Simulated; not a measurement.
# C₂H₅O−: a spread of methods and bases, part 2 of 2

Gaussian basis; the settings change from run to run. Earlier steps stand in the parts before.

### Step 7. MP2/def2-TZVPD

The input, in.yaml:

```yaml
crystal:
  periodic: [false, false, false]
  atoms:
    - {symbol: C, position_ang: [-0.440689, 0.576294, -0.257985]}
    - {symbol: C, position_ang: [0.455526, -0.573592, 0.261846]}
    - {symbol: O, position_ang: [1.696464, -0.211114, 0.553346]}
    - {symbol: H, position_ang: [-1.463567, 0.233940, -0.488632]}
    - {symbol: H, position_ang: [0.003415, 1.006642, -1.163946]}
    - {symbol: H, position_ang: [-0.492739, 1.370915, 0.496442]}
    - {symbol: H, position_ang: [0.369447, -1.383922, -0.532341]}
    - {symbol: H, position_ang: [-0.127847, -1.019182, 1.131261]}
basis:
  gaussian: {orbitals: def2-TZVPD}
total_charge: -1
hamiltonian: {xc: {name: HF}}
correlation: {method: mp2}
output: {forces: true}
```

Command:

```bash
> dft run in.yaml --threads 2 --pin off --events-out ev --progress --plain --max-ram 32768MiB --backend cpu
```

Standard output, shortened:

```text
Functional definition: HF
  name "HF"
  cite "Fock, Z. Phys. 61, 126 (1930) doi:10.1007/BF01340294"
  parent pbe
[...]
1103 factors; integrals over basis functions are off by at most 7.5e-4 eV
[...]
mean field -4177.34458622 eV, -153.5145820378 hartree, gradient 1.3e-6 eV, S^2 0.000000; 0 other end points of the search recorded, 0 dependent functions left out
3 core orbitals not correlated: weight in the atoms' cores, before any rotation towards them, 1.000 or more for the frozen orbitals, at most 0.000 for the correlated occupied ones
reference -4177.34458622 eV, -153.5145820378 hartree; 10, 10 occupied and 146, 146 virtual orbitals, 1103 factors
second order -16.55314357 eV of doubles, -0.00000000 eV of singles
[...]
Total energy: -4193.89772979 eV, -154.1228988437 hartree
Atom 0 at    -0.440689     0.576294    -0.257985 Å, force    -0.076062     0.148231    -0.056011 eV/Å
Atom 1 at     0.455526    -0.573592     0.261846 Å, force    -0.665086    -0.401276    -0.109224 eV/Å
Atom 2 at     1.696464    -0.211114     0.553346 Å, force     0.621709     0.198306     0.142013 eV/Å
Atom 3 at    -1.463567     0.233940    -0.488632 Å, force     0.040407     0.002119     0.011979 eV/Å
Atom 4 at     0.003415     1.006642    -1.163946 Å, force    -0.008509    -0.036776     0.040712 eV/Å
Atom 5 at    -0.492739     1.370915     0.496442 Å, force     0.010153    -0.052404    -0.021710 eV/Å
Atom 6 at     0.369447    -1.383922    -0.532341 Å, force     0.018647     0.085993     0.062488 eV/Å
Atom 7 at    -0.127847    -1.019182     1.131261 Å, force     0.058743     0.055808    -0.070247 eV/Å
Dipole moment:    -0.796487     0.123141    -0.265065 e Å
```

It took 7.5 s on 2 threads, shared host; peak memory 0.49 GiB.

Largest force 0.784 eV/Å.

### Step 8. HSE06/def2-mTZVP

Set apart from the defaults: atoms shaken by 0.15 Å, D3(BJ) dispersion.

The input, in.yaml:

```yaml
crystal:
  periodic: [false, false, false]
  atoms:
    - {symbol: C, position_ang: [-0.332037, 0.583719, -0.417726]}
    - {symbol: C, position_ang: [0.357447, -0.629094, 0.340658]}
    - {symbol: O, position_ang: [1.651419, -0.209284, 0.525948]}
    - {symbol: H, position_ang: [-1.445531, 0.271812, -0.593798]}
    - {symbol: H, position_ang: [-0.270977, 0.884684, -0.969043]}
    - {symbol: H, position_ang: [-0.472890, 1.381196, 0.546315]}
    - {symbol: H, position_ang: [0.488782, -1.684656, -0.608805]}
    - {symbol: H, position_ang: [0.141263, -1.185667, 0.989794]}
basis:
  gaussian: {orbitals: def2-mTZVP}
total_charge: -1
hamiltonian: {xc: {name: HSE06}, dispersion: d3bj}
```

The command is unchanged.

Standard output, shortened:

```text
Functional definition: HSE06
  name "HSE06"
  cite "Heyd, Scuseria & Ernzerhof, J. Chem. Phys. 118, 8207 (2003) doi:10.1063/1.1564060"
  cite "Krukau, Vydrov, Izmaylov & Scuseria, J. Chem. Phys. 125, 224106 (2006) doi:10.1063/1.2404663"
  cite "Heyd & Scuseria, J. Chem. Phys. 120, 7274 (2004) doi:10.1063/1.1668634"
  cite "Ernzerhof & Perdew, J. Chem. Phys. 109, 3313 (1998) doi:10.1063/1.476928"
  cite "Perdew, Burke & Ernzerhof, Phys. Rev. Lett. 77, 3865 (1996) doi:10.1103/PhysRevLett.77.3865"
  parent pbe
[...]
  # The whole range is PBE's own exchange, as in plane waves. The composition of these papers is wPBEh.
[...]
740 factors; their error is unknown
93 factors; integrals over basis functions are off by at most 6.0e-7 eV
[...]
mean field -4184.26867282 eV, -153.7690375270 hartree, gradient 3.9e-5 eV, S^2 0.000000; 0 other end points of the search recorded, 0 dependent functions left out
reference -4184.26870606 eV, -153.7690387484 hartree; 13, 13 occupied and 64, 64 virtual orbitals, 740 factors
Total energy: -4184.32864746 eV, -153.7712415542 hartree
```

Run time: 1.8 s. Hardware: 2 threads, shared host.

### Step 9. BLYP/STO-3G

This run has atoms shaken by 0.08 Å, a point charge of 2.00 e beside it.

The input, in.yaml:

```yaml
crystal:
  periodic: [false, false, false]
  atoms:
    - {symbol: C, position_ang: [-0.445187, 0.539032, -0.117524]}
    - {symbol: C, position_ang: [0.439597, -0.588732, 0.249778]}
    - {symbol: O, position_ang: [1.744980, -0.110849, 0.552103]}
    - {symbol: H, position_ang: [-1.439548, 0.335051, -0.492261]}
    - {symbol: H, position_ang: [0.050263, 1.018064, -1.218800]}
    - {symbol: H, position_ang: [-0.478850, 1.369190, 0.347050]}
    - {symbol: H, position_ang: [0.317805, -1.408084, -0.479382]}
    - {symbol: H, position_ang: [-0.065072, -1.061194, 1.169524]}
basis:
  gaussian: {orbitals: STO-3G, point_charges: [{charge: 2.00, position_ang: [4.436, -0.506, 0.091]}]}
total_charge: -1
hamiltonian: {xc: {name: BLYP}}
output: {forces: true}
```

The command is unchanged.

Standard output, shortened:

```text
Functional definition: BLYP
  name "BLYP"
  cite "Becke, Phys. Rev. A 38, 3098 (1988) doi:10.1103/PhysRevA.38.3098"
  cite "Lee, Yang & Parr, Phys. Rev. B 37, 785 (1988) doi:10.1103/PhysRevB.37.785"
[...]
282 factors; integrals over basis functions are off by at most 3.0e-5 eV
[...]
mean field -4146.85587398 eV, -152.3941425289 hartree, gradient 2.5e-5 eV, S^2 0.000000; 0 other end points of the search recorded, 0 dependent functions left out
[...]
reference -4146.85605923 eV, -152.3941493369 hartree; 13, 13 occupied and 7, 7 virtual orbitals, 282 factors
Total energy: -4146.85605923 eV, -152.3941493369 hartree
Atom 0 at    -0.445187     0.539032    -0.117524 Å, force     0.045059    -2.593297   -11.297086 eV/Å
Atom 1 at     0.439597    -0.588732     0.249778 Å, force     5.014523     0.005706     4.413127 eV/Å
Atom 2 at     1.744980    -0.110849     0.552103 Å, force     1.976860    -1.282025    -1.152919 eV/Å
Atom 3 at    -1.439548     0.335051    -0.492261 Å, force    -1.428466    -0.603189     0.041790 eV/Å
Atom 4 at     0.050263     1.018064    -1.218800 Å, force    -1.338993    -1.457682     2.987254 eV/Å
Atom 5 at    -0.478850     1.369190     0.347050 Å, force    -0.079627     7.249075     5.818763 eV/Å
Atom 6 at     0.317805    -1.408084    -0.479382 Å, force    -0.360952    -1.205197    -1.749211 eV/Å
Atom 7 at    -0.065072    -1.061194     1.169524 Å, force    -0.611871    -0.517556     0.456908 eV/Å
Dipole moment:    -0.874819     0.162329    -0.236669 e Å
```

Wall time 0.87 s (2 threads, shared host).

Largest force 11.591 eV/Å.

### Step 10. BLYP/def2-mTZVP

This run has atoms shaken by 0.03 Å.

The input, in.yaml:

```yaml
crystal:
  periodic: [false, false, false]
  atoms:
    - {symbol: C, position_ang: [-0.402870, 0.562042, -0.241009]}
    - {symbol: C, position_ang: [0.465717, -0.588450, 0.274619]}
    - {symbol: O, position_ang: [1.723004, -0.195755, 0.531100]}
    - {symbol: H, position_ang: [-1.498213, 0.261788, -0.473537]}
    - {symbol: H, position_ang: [-0.012268, 1.018505, -1.167410]}
    - {symbol: H, position_ang: [-0.474265, 1.344810, 0.471112]}
    - {symbol: H, position_ang: [0.373467, -1.346074, -0.555231]}
    - {symbol: H, position_ang: [-0.139811, -1.030082, 1.151147]}
basis:
  gaussian: {orbitals: def2-mTZVP}
total_charge: -1
hamiltonian: {xc: {name: BLYP}}
output: {forces: true}
```

Same command.

Standard output, shortened:

```text
Functional definition: BLYP
  name "BLYP"
  cite "Becke, Phys. Rev. A 38, 3098 (1988) doi:10.1103/PhysRevA.38.3098"
  cite "Lee, Yang & Parr, Phys. Rev. B 37, 785 (1988) doi:10.1103/PhysRevB.37.785"
[...]
740 factors; their error is unknown
[...]
mean field -4201.77196468 eV, -154.4122716388 hartree, gradient 1.4e-5 eV, S^2 0.000000; 0 other end points of the search recorded, 0 dependent functions left out
[...]
reference -4201.77227148 eV, -154.4122829132 hartree; 13, 13 occupied and 64, 64 virtual orbitals, 740 factors
Total energy: -4201.77227148 eV, -154.4122829132 hartree
Atom 0 at    -0.402870     0.562042    -0.241009 Å, force    -1.807569    -0.315621    -1.297967 eV/Å
Atom 1 at     0.465717    -0.588450     0.274619 Å, force     0.462887     0.218034    -0.122836 eV/Å
Atom 2 at     1.723004    -0.195755     0.531100 Å, force     0.172997    -0.111859     0.316259 eV/Å
Atom 3 at    -1.498213     0.261788    -0.473537 Å, force     0.899882     0.075326     0.175448 eV/Å
Atom 4 at    -0.012268     1.018505    -1.167410 Å, force     0.207624    -0.175797    -0.007615 eV/Å
Atom 5 at    -0.474265     1.344810     0.471112 Å, force     0.042824     1.064674     1.096668 eV/Å
Atom 6 at     0.373467    -1.346074    -0.555231 Å, force    -0.082717    -0.660958    -0.152119 eV/Å
Atom 7 at    -0.139811    -1.030082     1.151147 Å, force     0.104071    -0.093798    -0.007838 eV/Å
Dipole moment:    -0.599197     0.149108    -0.205804 e Å
```

Run time: 1.4 s. Hardware: 2 threads, shared host.

Largest force 2.248 eV/Å.

### Step 11. The runs in one table

```
             level  charge  multiplicity               geometry  functions  energy (eV)    time
  r2SCANh/def2-SVP      -1             1                 shaken         67    -4194.853   5.5 s
wB97X/x2c-TZVPPall      -1             1                relaxed        163    -4204.782   8.6 s
    PBEsol/cc-pVTZ      -1             3  relaxed, point charge        160    -4181.639    12 s
       SPW92/6-31G      -1             1                 shaken         37    -4164.312   1.5 s
     wPBEh/cc-pVDZ       0             2   shaken, point charge         67    -4196.726     7 s
    MP2/def2-TZVPD      -1             1                relaxed        159    -4193.898   7.5 s
  HSE06/def2-mTZVP      -1             1                 shaken         77    -4184.329   1.8 s
       BLYP/STO-3G      -1             1   shaken, point charge         20    -4146.856  0.87 s
   BLYP/def2-mTZVP      -1             1                 shaken         77    -4201.772   1.4 s
```

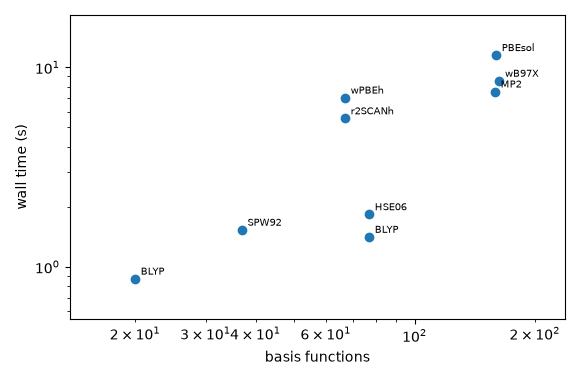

Wall time against the number of basis functions (shared host).

### Step 12. What came out

This closing draws on all 2 parts.

| quantity | value |
| --- | --- |
| runs | 9 |
| quickest | BLYP/STO-3G, 0.87 s |
| slowest | PBEsol/cc-pVTZ, 12 s |
| spread of total energies, same state and geometry | 10.9 eV |

In words: PBEsol/cc-pVTZ took 13 times as long as BLYP/STO-3G. The jobs differ in tasks and options as well as level. Total energies at one charge and spin differ by 11 eV between levels, so only differences within one level mean anything. At the PBE0-D4/def2-TZVPD geometry and in the same state, runs without warnings or point charges leave forces up to 0.78 eV/Å (MP2/def2-TZVPD), against 5.1 eV/Å where the atoms were moved.
